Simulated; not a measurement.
**Cost against accuracy in the optics of BeI2 (model structure)**

Aim: to see which settings the spectrum of BeI2 (model structure) depends on, and what each costs. The cell was made here by substitution or stacking, whether or not such a phase is known.

Calculated with an electronic-structure code; DFT, PBE, plane-wave PAW, default files, scalar-relativistic, independent-particle optical response without local fields.

## (1) The structure

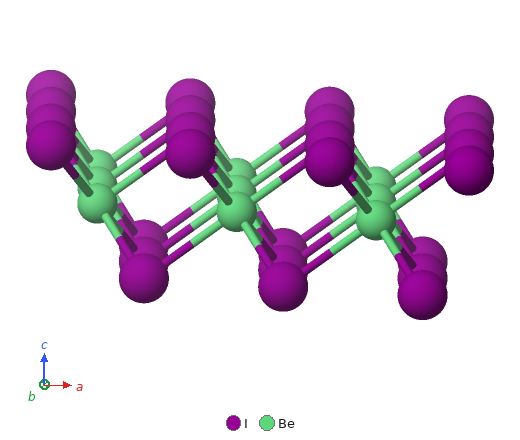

The cell as given, nearly edge on (iodine purple, beryllium green). 3×3×1 cells are drawn. Bonds to atoms that aren't drawn are left out. Some periodic images of atoms are drawn too.

The cell holds 3 atoms: 2 I and 1 Be. Cell: a = 3.740 Å, b = 3.740 Å, c = 30.015 Å, α = 90.0°, β = 90.0°, γ = 120.0°. All Mg replaced by Be in a single layer of MgI2. Vacuum lies along c. The height across the vacuum is the one that the program set for its solve, not the one typed.

## (2) Relaxation

Spectra hang on bond lengths, so the cell is first brought to its minimum.

This step: DFT, PBE, plane-wave PAW, default files, scalar-relativistic, relaxation.

Contents of input.yaml:

```yaml
crystal:
  lattice:
    - [3.73983294, 0.0, 0.0]
    - [-1.86991647, 3.23879033, 0.0]
    - [0.0, 0.0, 19.44]
  atoms:
    - { symbol: I, position: [0.0, 0.0, 0.57992526] }
    - { symbol: I, position: [0.66666667, 0.33333333, 0.42007474] }
    - { symbol: Be, position: [0.33333333, 0.66666667, 0.5] }
  periodic: [true, true, false]
kpoints:
  mp_grid: { grid: [8, 8, 1] }
scf:
  occupations: { method: fermi_dirac, width: 0.05 }
hamiltonian:
  xc: pbe
  pseudopotentials: { kind: paw }
output:
  forces: true
  stress: true
relax:
  f_tol: 0.02
  max_steps: 50
  cell: {}
```

Launch:

```bash
> dft run input.yaml --threads 4 --pin off --max-ram 8192MiB --backend cpu --events-out ev --progress --plain --runs-dir out
```

Numbers of over 12 decimals in the logs are rounded to 6 here.

Output:

```text
[...]
F+E_penalty+E_count = -15119.45807154 eV   max|allowed force component| = 1.316e-3 eV/Å   (the final SCF, on the basis selected at the relaxed cell)
  cell:  # Å, volume = 384.9271 Å³
    - [3.848175, 0.0, 0]
    - [-1.924088, 3.332617, 0]
    - [0, 0, 30.0149882176]
  atoms:
    - { symbol: I, position: [0, 0, 0.374257] }
    - { symbol: I, position: [0.666667, 0.333333, 0.273420] }
    - { symbol: Be, position: [0.333333, 0.666667, 0.323838] }
[key lines of the parts left out:]
SCF converged after 8 iterations
Free energy (F): -15119.458072 eV
Fermi energy:    -4.552284 eV
P = ½ c Tr σ = 0.0213 N/m
```

Wall time 10 s (4 threads of Arm Neoverse V2, shared host); peak memory 0.64 GiB; 33 s of CPU time.

With the open boundary the program solves in a cell lengthened to 30.0 Å along the normal; volumes below are of that cell.

The steps of the relaxation:

```tsv
step	energy less that of the first step (eV)	largest force component (eV/Å)	volume (Å³)
1	0.0000	0.1822	363.56
2	0.1543	1.4041	386.51
3	-0.0367	0.1383	374.35
4	-0.0480	0.0390	380.99
5	-0.0497	0.0013	384.93
6*	-0.0502	0.0013	384.93
```

Relaxation steps marked * repeat the geometry before them on a plane-wave basis chosen anew for their cell, so energy and pressure can jump there. Relaxation step 2 was tried and not accepted.

Forces are held to the 12 operations that the run works with; a distortion that breaks them can't arise in this run.

```tsv
cell as run	before	after	change
a (Å)	3.740	3.848	+2.9 %
b (Å)	3.740	3.848	+2.9 %
```

The atoms that moved most (Å, along periodic axes as changes of fractional coordinates times the final cell, across vacuum about the mean position):

```tsv
atom	dx	dy	dz	length
I1	0.000	0.000	-0.040	0.040
I2	0.000	0.000	0.040	0.040
```

Final coordinates:

```xyz
3
Lattice="3.8482 0.0000 0.0000 -1.9241 3.3326 0.0000 0.0000 0.0000 30.0150" Properties=species:S:1:pos:R:3
I     0.0000    0.0000   11.2333
I     1.9241    1.1109    8.2067
Be    0.0000    2.2217    9.7200
```

The relaxation ends with a largest force component of 0.0013 eV/Å.

## (3) Spectrum

With the density converged, the vertical transitions are summed over the zone.

This step: DFT, PBE, plane-wave PAW, default files, scalar-relativistic, independent-particle optical response without local fields.

Contents of input.yaml:

```yaml
crystal:
  lattice:
    - [3.8481750581, 0.0, 0.0]
    - [-1.924087529, 3.3326173585, 0.0]
    - [0.0, 0.0, 18.03]
  atoms:
    - { symbol: I, position: [0.0, 0.0, 0.5839331764] }
    - { symbol: I, position: [0.6666666667, 0.3333333333, 0.4160668236] }
    - { symbol: Be, position: [0.3333333333, 0.6666666667, 0.5] }
kpoints:
  mp_grid: { grid: [8, 8, 1] }
scf:
  occupations: { method: fixed }
hamiltonian:
  xc: pbe
  pseudopotentials: { kind: paw }
output:
  optics:
    e_range: [0, 20]
    de: 0.05
    sigma: 0.1
    nscf_kmesh: { grid: [15, 15, 1] }
    bands: { spectra_wanted_up_to: 20 }
```

Output:

```text
[...]
Crystal: 3 atoms, lattice volume = 231.226 Å³
Basis set: ecut = 420 eV, 4501 PW (Γ)
Bands: 22, of which v1, the nominal top of the filled ones, is band 18 counted from 1 (17 counted from 0)
[...]
k-points: 10 of 64
[...]
SCF 1 converged in 9 iterations: F = -15119.458165 eV  dr2 = 5.43e-13
[...]
SCF converged after 9 iterations
Free energy (F): -15119.458165 eV
[...]
Fermi energy:    -1.369147 eV
[...]
(head of the table of spectra)
# eps_inf(xx yy zz) = 3.108908 3.108908 2.629251
# eps_inf_bands = all
# eps_inf_summed_bands(xx yy zz) = 3.094268 3.094268 2.614379
# eps_inf_completed(xx yy zz) = 3.108908 3.108908 2.629251
# k_sum = mesh_cells
# eps2_relative_error = 0.0005
# eps_inf_relative_error = 0.0039
# f_sum_n_eff(xx yy zz) = 25.991918 25.991918 25.877571 of n_electrons = 36.000000
# f_sum_n_eff_momentum_only(xx yy zz) = 15.307322 15.307322 15.200317
# n_bands = 91
# n_bands_set_by = photon_energy
# valid_up_to_ev = 25.896260
# evaluated_top_ev = 73.250000
# all_electron_strengths = true
# band_completion = completed
# lanczos_steps = 5
# wanted_up_to_ev = 20.000000
# change_inside_cells = 0.0004 (estimated)
```

Run time: 33 s. Hardware: 4 threads; peak memory 1.4 GiB.

Read-outs, printed or worked out from the files:

| Item | Value |
| --- | --- |
| static polarisability along x | 3.026 Å |
| onset (0.5 % absorbance, or the direct gap if higher) | 3.151 eV |
| strongest absorbance peak | 5.235 eV |
| peak absorbance | 25.80 % |
| least direct gap on the mesh | 2.997 eV |
| bands summed | 91 |
| spectra valid up to | 25.90 eV |
| program's estimate of the k-sum error in Im epsilon | 0.05 % |
| electrons in the f-sum | 25.99 |

The absorbance of the free sheet, E ∥ x or y has structure finer than the step of the table below, so its rows give means over 1 eV, whole bins alone (the curve runs from 0 to 20 eV). Peaks (eV: height): 4.8: 24.6, 5.2: 25.7, 6.5: 21.0, 9.0: 13.2, 10.5: 9.41.

Table of absorbance of the free sheet, E ∥ x or y by photon energy; means over each step:

```tsv
photon energy (eV)	absorbance of the free sheet, E ∥ x or y (%)
2	0
3	0.384
4	4.50
5	21.5
6	18.0
7	13.5
8	8.62
9	9.93
10	7.03
11	7.42
12	5.44
13	4.08
14	3.44
15	3.02
16	2.53
17	2.44
18	1.97
19	1.51
```

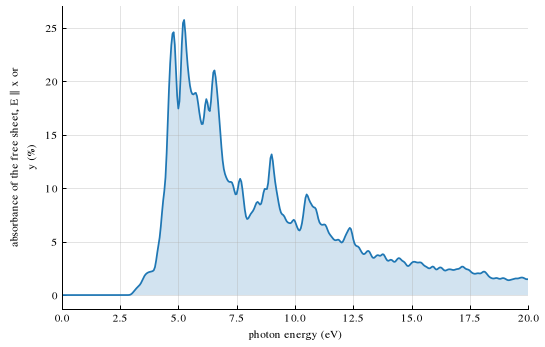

Absorbance of the free sheet, E ∥ x or y, plotted against photon energy.

## (4) Spin-orbit coupling

Spin-orbit coupling splits p, d and f bands, most on heavy atoms, and doubles the states to solve for.

This step: DFT, PBE, plane-wave PAW, default files, with spin-orbit coupling, independent-particle optical response without local fields.

Changes to input.yaml since step 3:

```diff
@@ -15,3 +15,6 @@
   xc: pbe
-  pseudopotentials: { kind: paw }
+  pseudopotentials: { kind: paw_fr }
+magnetization:
+  noncollinear: true
+  spin_orbit: true
 output:
```

Output:

```text
[...]
Crystal: 3 atoms, lattice volume = 231.226 Å³
Basis set: ecut = 420 eV, 4501 PW (Γ)
Bands: 44, of which v1, the nominal top of the filled ones, is band 36 counted from 1 (35 counted from 0)
[...]
k-points: 10 of 64
[...]
SCF 1 converged in 10 iterations: F = -15125.536312 eV  dr2 = 3.50e-13
[...]
SCF converged after 10 iterations
Magnetization: |M| = 0.0000 μB,  M = (+0.0000, +0.0000, +0.0000) μB
[...]
Free energy (F): -15125.536312 eV
[...]
Fermi energy:    -1.209470 eV
[...]
(head of the table of spectra)
# eps_inf(xx yy zz) = 3.126862 3.126862 2.633647
# eps_inf_bands = all
# eps_inf_summed_bands(xx yy zz) = 3.112130 3.112130 2.618682
# eps_inf_completed(xx yy zz) = 3.126862 3.126862 2.633647
# k_sum = mesh_cells
# eps2_relative_error = 0.0011
# eps_inf_relative_error = 0.0039
# f_sum_n_eff(xx yy zz) = 25.961170 25.961170 25.845036 of n_electrons = 36.000000
# f_sum_n_eff_momentum_only(xx yy zz) = 15.291212 15.291212 15.184652
# n_bands = 182
# n_bands_set_by = photon_energy
# valid_up_to_ev = 25.640445
# evaluated_top_ev = 74.250000
# all_electron_strengths = true
# band_completion = completed
# lanczos_steps = 5
# wanted_up_to_ev = 20.000000
# change_inside_cells = 0.0004 (estimated)
```

Elapsed: 6.6 min, on 4 threads; peak memory 2.5 GiB; 23 min of CPU time.

This step gave:

* static polarisability along x: 3.052 Å
* onset (0.5 % absorbance, or the direct gap if higher): 3.064 eV
* strongest absorbance peak: 5.065 eV
* peak absorbance: 24.18 %
* least direct gap on the mesh: 2.825 eV
* bands summed: 182
* spectra valid up to: 25.64 eV
* program's estimate of the k-sum error in Im epsilon: 0.11 %
* electrons in the f-sum: 25.96

The absorbance of the free sheet has structure finer than the step of the table below, so its rows give means over 1 eV, whole bins alone (the curve runs from 0 to 20 eV). Peaks (eV: height): base run 4.8: 24.6, 5.2: 25.7, 6.5: 21.0, 9.0: 13.2, 10.5: 9.41; spin-orbit coupling 5.0: 24.1, 6.7: 18.1, 8.9: 11.3.

The runs together. Absorbance of the free sheet against photon energy; means over each step:

```tsv
photon energy (eV)	base run (%)	spin-orbit coupling (%)
2	0	0
3	0.384	0.411
4	4.50	6.48
5	21.5	20.1
6	18.0	17.4
7	13.5	13.8
8	8.62	9.02
9	9.93	9.41
10	7.03	7.49
11	7.42	7.14
12	5.44	5.49
13	4.08	4.21
14	3.44	3.50
15	3.02	3.06
16	2.53	2.58
17	2.44	2.48
18	1.97	2.00
19	1.51	1.57
```

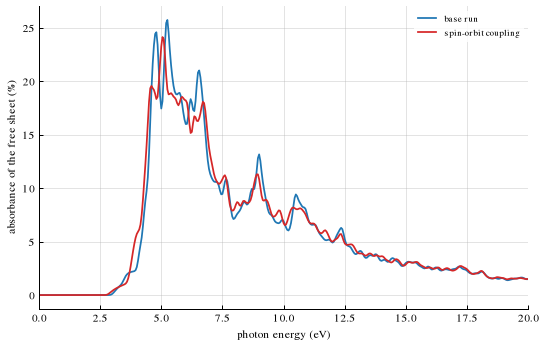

Absorbance of the free sheet, plotted against photon energy.

The static polarisability goes from 3.03 to 3.05 Å, the least direct gap goes from 3.00 to 2.83 eV, the onset goes from 3.15 to 3.06 eV and the strongest peak goes from 5.23 to 5.06 eV, at 12 times the base run's time.

## (5) Summary of results

```
static polarisability along x                         : 3.03 Å
onset (0.5 % absorbance, or the direct gap if higher) : 3.15 eV
strongest absorbance peak                             : 5.23 eV
peak absorbance                                       : 25.8 %
```

**Reading.** The static polarisability changes by under 1 % in “spin-orbit coupling”. In the base run the highest peak of the absorbance is 25.8 % of normally incident light, at 5.23 eV (E ∥ x, up to 20 eV). Excitons and phonon-assisted transitions are missing, and so are local fields; PBE gaps are as a rule too small, which pulls the onset down and the polarisability up. In the base run ε includes the program's bounded estimate of what the bands above those summed add. Spin-orbit coupling is left out of the base run although heavy atoms are present. In the base run the cell is 18.0 Å high, and the in-plane polarisability is (ε − 1) times that height over 4π; a run in another cell uses its own height.

[Logs are printed without paths, hosts, clocks, repeated set-up lines and the standing remarks that a program may print on its own settings, such as how far it seeks lower states.]

[Hosts, paths, dates, database ids (printed as entryN), source tags and the programs' standing remarks are cut or masked in the printed files.]
